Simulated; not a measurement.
# GaN (F-43m): Ca_Ga, q = +1, part 2 of 2

One charge state (+1) of a substitutional impurity in GaN (F-43m), run in a cell of 54 host atoms with 1 Ga taken out and 1 Ca put in.

Plane-wave PAW DFT, r2SCAN; relaxation and single points of a defect supercell at fixed charge in a uniform background.

So far: Set-up; Relaxation, r2SCAN.

## Step 2: Relaxation, r2SCAN (continued)

Level of this step: plane-wave PAW DFT, r2SCAN; relaxation of all atoms of a defect supercell at fixed charge in a uniform background; PAW set soft_1.

The steps of the relaxation:

```csv
step,energy less that of the first step (eV),largest force component (eV/Å)
1,0.0000,4.5126
2,-3.6004,1.7305
3,-4.3743,0.2471
4,-4.3990,0.0268
5,-4.3992,0.0061
```

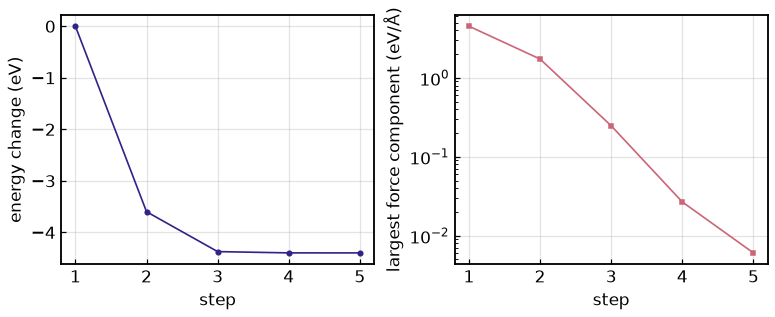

Energy and largest force along the relaxation.

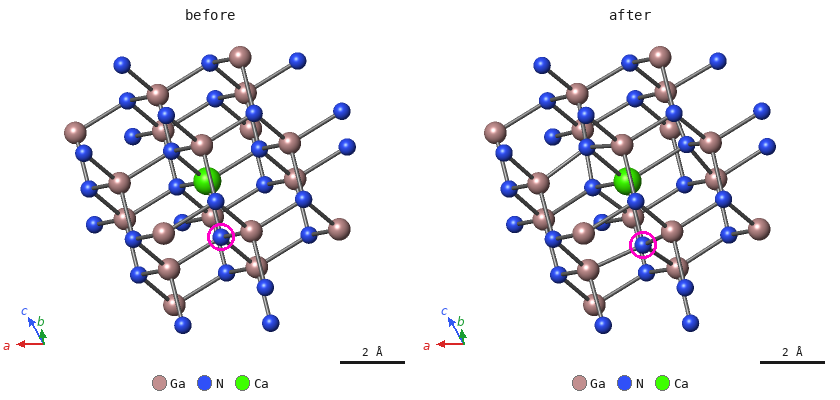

Before and after: the atoms that start within 5 Å of the centre. N34, which moves most, is ringed if it is among them.

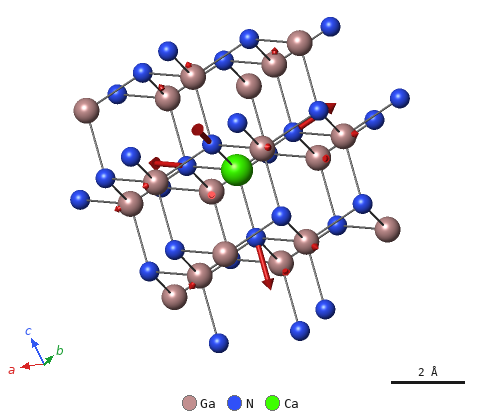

Displacements in the relaxation from the typed sites near the centre, exaggerated, the mean shift taken out; the longest in the cell stands for 0.28 Å.

The atoms that moved most (Å, from the sites as typed, ahead of the random displacement, the mean shift of all atoms taken out):

| atom | dx | dy | dz | length |
| --- | --- | --- | --- | --- |
| N34 | -0.161 | -0.160 | 0.161 | 0.278 |
| N18 | 0.159 | -0.157 | -0.158 | 0.274 |
| N30 | -0.154 | 0.156 | -0.155 | 0.268 |
| N36 | 0.149 | 0.149 | 0.148 | 0.258 |
| Ga21 | 0.012 | -0.029 | 0.031 | 0.045 |
| Ga33 | -0.031 | -0.030 | -0.011 | 0.044 |
| Ga51 | -0.029 | 0.013 | 0.031 | 0.044 |
| Ga5 | 0.031 | -0.028 | 0.012 | 0.043 |

The largest force component ends at 0.0061 eV/Å, within the tolerance of 0.02 eV/Å. The energy fell by 4.40 eV, counted from the randomly displaced start.

Neighbours of Ca35 at the end:

| atom | distance (Å) |
| --- | --- |
| N36 | 2.217 |
| N30 | 2.217 |
| N18 | 2.218 |
| N34 | 2.218 |
| Ga33 | 3.212 |
| Ga17 | 3.213 |
| Ga29 | 3.214 |
| Ga21 | 3.218 |
| Ga5 | 3.219 |
| Ga51 | 3.221 |
| Ga47 | 3.223 |
| Ga13 | 3.224 |
| Ga23 | 3.224 |
| Ga25 | 3.225 |
| Ga53 | 3.226 |
| Ga31 | 3.228 |

## Step 3: Single point

This run also reports how far each state near the gap is spread, and the spin density at the nuclei.

qp1_M2.point/input.yaml reads:

```yaml
crystal:
  checkpoint: "../qp1_M2.relax.run"
  host: checkpoint
total_charge: 1
basis:
  ecutwfc: 500
  xc_grid: 2
hamiltonian:
  xc: r2scan
  pseudopotentials: { kind: paw, paw: { folder: soft_1 } }
kpoints:
  mp_grid: { grid: [2, 2, 2], shift: [0.5, 0.5, 0.5] }
magnetization:
  spin_polarized: true
  initial_magnetization: 2
  spin_locking: { lock_magnetization: hard }
scf:
  occupations: { method: fixed }
  max_iter: 80
output:
  forces: true
  eigenvalues: true
  charged_corrections:
    epsilon: 6.0
    static_epsilon: 10.56
    defect_position: [0.333333, 0.666667, 0.666667]
  eigenstates: { localisation: true }
  populations: true
  efg: {}
  band_densities: [{ bands: [v1, v1] }, { bands: [c1, c1] }]
  write_density: true
  write_potential: true
  volumetric_format: npy
checkpoint:
  read: "../qp1_M2.relax.run"
  write: "../qp1_M2.point.run"
  compress: false
  write_wavefunctions: false
  write_every: 100000
```

Run with:

```bash
$ dft run input.yaml --threads 4 --pin off --max-ram 15073MiB --backend cpu --events-out ev --progress --plain --runs-dir out
```

Numbers of over 12 decimals in the logs are rounded to 6 here.

Log:

```text
[...]
crystal.checkpoint: the structure is that of <dir>, a `relax` run, at its step 5: its result, under r2scan at a charge of 1 e; 54 atoms read, 0 with a starting moment; crystal.structure_sha256 for this input is
[...]
Crystal: 54 atoms, lattice volume = 614.353 Å³
Basis set: ecut = 500 eV, 15593 PW (Γ), exchange–correlation on 144×144×144 points (8 copies of the dense FFT grid, shifted against one another)
Bands: 296, of which v1, the nominal top of the filled ones, is band 241 counted from 1 (240 counted from 0)
Symmetry: 1 space group operations
[...]
k-points: 4 of 8 (time reversal used)
[...]
Stability of the state it starts from, as read at its close in the collinear treatment: not read, because the mixer in use, unlike msr1, does not test its closes by its own steps (another_mixer); its run was given moments
Starting moments: Σ|m| = 2 μB on 54 of 54 sites; this step starts from the density that it was given
[...]
SCF iter   1: F=—  HF=-110800.771987 eV  |F-HF|=—  |Δ(HF+E_count)|=         —  Δρ=4.55e-7 (↑3.34e-7 ↓4.55e-7)  dr2=4.04e-9  dr2_τ=2.27e-11  dr2_m=5.87e-11  M=2.000 μB ∫|m|=2.371 μB  β_m=1.20  ethr=2.65e-12  ⟨swp⟩=3.0  Hψ=5846  notcnv=0
[...]
SCF iter   2: F=-110800.771987 eV  HF=-110800.771987 eV  |F-HF|=1.31e-9  |Δ(HF+E_count)|=   1.25e-9  Δρ=2.76e-7 (↑2.76e-7 ↓2.52e-7)  dr2=1.43e-9  dr2_τ=1.55e-11  dr2_m=9.17e-12  M=2.000 μB ∫|m|=2.371 μB  ethr=1.00e-12  ⟨swp⟩=5.0  Hψ=10104  notcnv=0
SCF 1 converged in 2 iterations: F = -110800.771987 eV  dr2 = 1.43e-9
[...]
this state was not tested for a lower state beside it, because the mixer in use, unlike msr1, does not test its closes by its own steps (another_mixer; see scf.mixing.algorithm and scf.lower_state_search)
SCF converged after 2 iterations
Magnetization: 2.0000 μB (242.0000 up, 240.0000 down)
Absolute magnetization: 2.3728 μB (∫|ρ↑−ρ↓|, with the PAW one-centre terms)
[...]
Per-site moments (μB) at R_I (Å): [(6.394927549718334e-5, 0.803063), (0.00696217, 0.801390), (0.000114573, 0.803023), [... 51 left out ...]
Free energy (F): -110800.771987 eV
[...]
Internal energy: -110800.771987 eV  (E = F + TS)
E sigma→0 (E₀):  -110800.771987 eV
Fermi energy:    9.460337 (↑ 9.359166, ↓ 9.460337) eV
[...]
--- Forces (eV/Å), atoms counted from 1 ---
  atom   1  Ga    -0.00047951    -0.00054502    -0.00032973
  atom   2  N      0.00031603    -0.00076238     0.00006839
  [... 15 atoms left out ...]
  atom  18  N      0.00143061    -0.00166162     0.00208540
  [... 6 atoms left out ...]
  atom  25  Ga    -0.00158327     0.00451500    -0.00038400
  [... 3 atoms left out ...]
  atom  29  Ga    -0.00367658     0.00252992    -0.00383484
  atom  30  N     -0.00189280     0.00240686    -0.00236402
  atom  31  Ga     0.00198265     0.00032612     0.00458621
  [... 2 atoms left out ...]
  atom  34  N      0.00306064     0.00232780    -0.00094600
  atom  35  Ca    -0.00074538    -0.00309119    -0.00072517
  atom  36  N     -0.00061841    -0.00376749     0.00033063
  [... 10 atoms left out ...]
  atom  47  Ga    -0.00251568     0.00153119     0.00094674
  [... 5 atoms left out ...]
  atom  53  Ga     0.00250451    -0.00055903     0.00200911
  [... 1 atom left out ...]
  max |Σ_I F_I| component: 7.98e-3 eV/Å
--- PAW observables at the nuclei: V_zz in 10²¹ V/m², potentials from the cell's mean, atoms counted from 1 ---
  [... 34 lines on atoms farther from the defect left out ...]
  atom  18  N  V_zz =    -0.508505   η = 0.0223   by run symmetry: allowed
            electrostatic potential = -518.077190 V   contact ρ = 1413.264168 e/Å³   contact ρ_s (e/Å³): all electrons +0.324916, valence +0.696355
  [... 12 lines on atoms farther from the defect left out ...]
  atom  25  Ga V_zz =    -2.289154   η = 0.5583   by run symmetry: allowed
[...]
atom  29  Ga V_zz =    -2.191383   η = 0.4629   by run symmetry: allowed
[...]
atom  30  N  V_zz =    -0.610757   η = 0.0140   by run symmetry: allowed
[...]
atom  31  Ga V_zz =    -2.210500   η = 0.4181   by run symmetry: allowed
[...]
atom  34  N  V_zz =    -0.396043   η = 0.0331   by run symmetry: allowed
[...]
atom  35  Ca V_zz =    -0.265587   η = 0.0302   by run symmetry: allowed
[...]
atom  36  N  V_zz =    -0.990080   η = 0.0040   by run symmetry: allowed
[...]
atom  47  Ga V_zz =    -2.278329   η = 0.5443   by run symmetry: allowed
[...]
atom  53  Ga V_zz =    -2.196422   η = 0.3938   by run symmetry: allowed
[...]
--- Charged-cell corrections in eV (Makov–Payne, q = +1.000 e, ε = 6.000 of the electrons, 10.560 with the ions) ---
[...]
E_corr1          = +0.407697  (monopole, q²α_M/2εL)
  F Makov-Payne    = n/a  (the rows are of the electrons' constant alone; dft place-levels tells what screens the charge)
[...]
--- Band table (eV; the first three rows and the last of 8) ---
[...]
[... further k-points left out ...]
--- Löwdin populations: 54 sites ---
  site symbol       q [e]    m [muB]
     0     Ga     12.1485    -0.0011
     1      N      5.7936     0.0095
  [... 15 atoms left out ...]
    17      N      5.8558     0.3586
  [... 6 atoms left out ...]
    24     Ga     12.1829    -0.0169
  [... 3 atoms left out ...]
    28     Ga     12.1839    -0.0173
    29      N      5.8586     0.3509
    30     Ga     12.1827    -0.0158
  [... 2 atoms left out ...]
    33      N      5.8528     0.3668
    34     Ca      8.1729     0.0003
    35      N      5.8679     0.3264
  [... 10 atoms left out ...]
    46     Ga     12.1831    -0.0169
  [... 5 atoms left out ...]
    52     Ga     12.1828    -0.0158
  [... 1 atom left out ...]
  spilling = 0.002081 (of n_electrons = 482.000000)
--- Band densities, each state counted as filled ---
  window                                       electrons  max residual (eV)  cut levels
  bands: [v1, v1]                    1.000000 + 1.000000             8.3e-6           1
  bands: [c1, c1]                    1.000000 + 1.000000             8.3e-6           1
```

Wall time 2.5 min (4 threads of Arm Neoverse V1, shared host); peak memory 4.8 GiB.

States next to the filling edge at the first k-point, on the run's own zero (eigenstates.tsv). The participation number counts the atoms that a state is spread over, of 54; bands count from 0.

```
spin  band  energy (eV)  occupation  participation  largest share on  share
down   234        8.790        1.00           28.2               N50   0.06
down   235        8.919        1.00           30.9               N16   0.07
down   236        8.920        1.00           31.0               N12   0.07
down   237        9.305        1.00           28.6               N30   0.07
down   238        9.308        1.00           28.9               N34   0.07
down   239        9.460        1.00            4.6               N36   0.44
down   240        9.692        0.00            8.6               N30   0.27
down   241        9.701        0.00            8.3               N34   0.28
down   242       12.441        0.00           52.5               N10   0.02
down   243       13.966        0.00           43.0              Ca35   0.07
down   244       14.156        0.00           44.5              Ca35   0.06
  up   236        8.733        1.00           22.7               N30   0.11
  up   237        8.778        1.00           14.6               N36   0.21
  up   238        8.941        1.00           32.2               N34   0.07
  up   239        8.943        1.00           31.5               N30   0.07
  up   240        9.359        1.00           33.8               N14   0.04
  up   241        9.359        1.00           33.7               N38   0.04
  up   242       12.387        0.00           52.6                N4   0.02
  up   243       13.922        0.00           43.1              Ca35   0.07
  up   244       14.139        0.00           43.0              Ca35   0.06
  up   245       14.139        0.00           42.9              Ca35   0.06
  up   246       14.214        0.00           51.4               N10   0.03
```

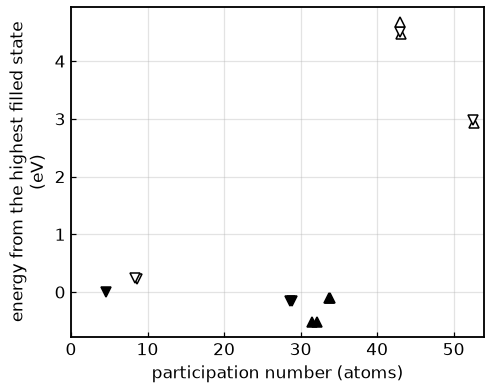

States next to the filling edge at the first k-point: energy against spread. Filled marks are occupied, open marks empty; triangles up and down are the spins.

Under r2SCAN at the first k-point of a 2×2×2 shifted mesh, the highest filled state is spin down, spread over 5 of 54 atoms, and the lowest empty one, 0.23 eV above it, is spin down, spread over 9 of 54 atoms.

Löwdin populations of the atoms near the centre, and their excess over far atoms of the same element, which can also hold differences between inequivalent host sites (the log counts sites from 0):

```csv
atom,distance from the centre (Å),electrons,excess
Ca35,0.01,8.173,-
N36,2.21,5.868,0.084
N30,2.21,5.859,0.075
N18,2.22,5.856,0.072
N34,2.23,5.853,0.069
Ga47,3.22,12.183,0.038
Ga53,3.22,12.183,0.037
Ga25,3.22,12.183,0.037
```

The largest moments in the atoms' spheres: N34 0.26, N18 0.26, N30 0.25, N36 0.23, N50 0.09, N20 0.09 μB.

Contact couplings A = (2/3) μ0 ge μB gN μN ρs / (2S h), for each element's most abundant magnetic isotope:

```
atom  isotope  distance from the centre (Å)  contact spin density (e/Å³)  A (MHz)
Ga33     69Ga                          3.22                       -0.582    -46.4
Ga17     69Ga                          3.22                       -0.573    -45.7
Ga29     69Ga                          3.22                       -0.565    -45.1
Ga51     69Ga                          3.22                       -0.565    -45.0
Ga21     69Ga                          3.23                       -0.563    -44.9
Ga13     69Ga                          3.22                       -0.560    -44.6
 Ga5     69Ga                          3.23                       -0.557    -44.4
Ga25     69Ga                          3.22                       -0.553    -44.1
Ga47     69Ga                          3.22                       -0.551    -43.9
Ga31     69Ga                          3.22                       -0.529    -42.2
```

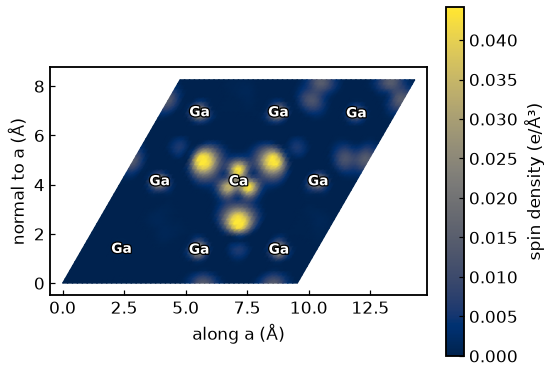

Spin density in the ac plane at fractional y = 0.667, through the centre, with atoms of Ga and Ca within 0.45 Å of it.

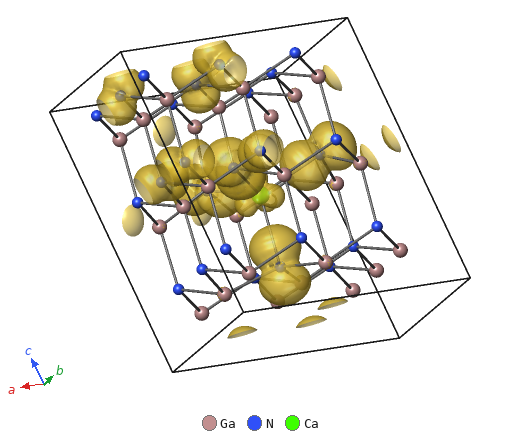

Surface of spin density = 0.02 e/Å³, which holds about 70 % of the integral of its size.

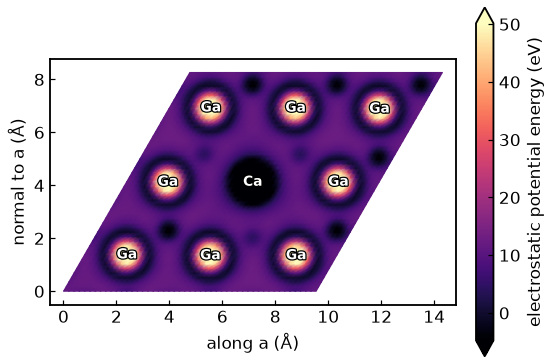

Electrostatic potential energy in the ac plane at fractional y = 0.667, through the centre, with atoms of Ga and Ca within 0.45 Å of it. With pseudopotentials it is smooth inside the atoms' cores, unlike the true potential.

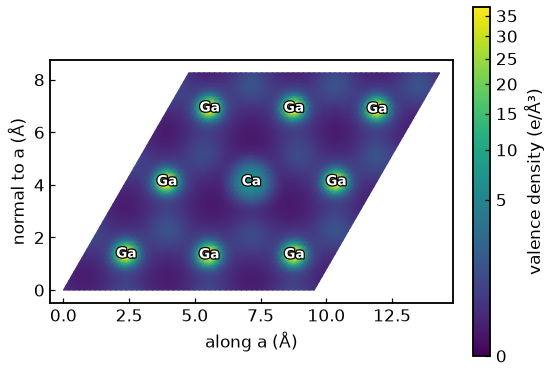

Valence density in the ac plane at fractional y = 0.667, through the centre, with atoms of Ga and Ca within 0.45 Å of it. It is the smooth field of the valence electrons, not physical close to the nuclei. The colour scale is stretched toward low values.

From the caveats of place-levels on the r2SCAN run of this state at a 2×2×2 shifted mesh, each cut to its opening words:

- charge +1 (2 μB): its alignment with the host at atomic sites is doubtful: the mean over the far sites moves by -0.1008 eV from their farther parts to their nearer, more than [...]
- charge +1 (2 μB): flagged: stability check not made

## Step 4: What came out

```yaml
charge: +1
total_moment: 2.00 μB, locked in the input
energy_gained_in_the_first_finished_relaxation_of_this_state_as_set_up: 4.40 eV, from the randomly displaced start
largest_displacement_from_the_ideal_sites: 0.28 Å
neighbours_of_ca35: N 2.22, N 2.22, N 2.22, N 2.22, Ga 3.21, Ga 3.21, Ga 3.21, Ga 3.22, Ga 3.22, Ga 3.22, Ga 3.22, Ga 3.22, Ga 3.22, Ga 3.23 Å
move_of_ca35_off_its_site: 0.01 Å
highest_filled_state_at_the_first_k_point: spin down, spread over 5 of 54 atoms
lowest_empty_state_at_the_first_k_point: 0.23 eV above it, spin down, spread over 9 of 54 atoms
largest_moment_in_an_atom_s_sphere: 0.26 μB on N34; 2 others come within a tenth of that
largest_contact_hyperfine_coupling: -46 MHz (69Ga, Ga33)
```

**Reading.** At charge +1 the cell relaxes by 4.40 eV from its start (a figure that depends in part on that start) in its first finished relaxation; after the last one (r2SCAN) atoms stand up to 0.28 Å from the ideal sites; at the first k-point the highest filled state is spread over 5 of 54 atoms and the lowest empty one lies 0.23 eV above it. place-levels (r2SCAN) holds charge +1 at 2 μB (lowest) and 0 μB (0.23 eV over the lowest), and puts (+1/0) at -0.01 eV above the valence top, with a gap of 2.17 eV. The energy fell by 4.399 eV from the randomly displaced start; against the sites as typed, N34 ends farthest off, by 0.28 Å, once the mean shift is taken out. Against a neutral run at the same places, place-levels reads the difference in charge as narrow (1.30 Å where it is widest against the cell, wide from 1.35 Å); the carrier so read can be that of either run. What this leaves open: r2SCAN makes the gap too small and tends to spread out bound carriers.

[Logs are printed without paths, hosts, clocks, repeated set-up lines and the standing remarks that a program may print on its own settings, such as how far it seeks lower states.]

[Hosts, paths, dates, database ids (printed as entryN), source tags and the programs' standing remarks are cut or masked in the printed files.]

[A defect's name tells the site on which it was built; relaxed atoms can leave that site.]

[For some hosts the program warned that the k-mesh of the response run may be too coarse for force constants and the static dielectric constant; such warnings are not shown here.]
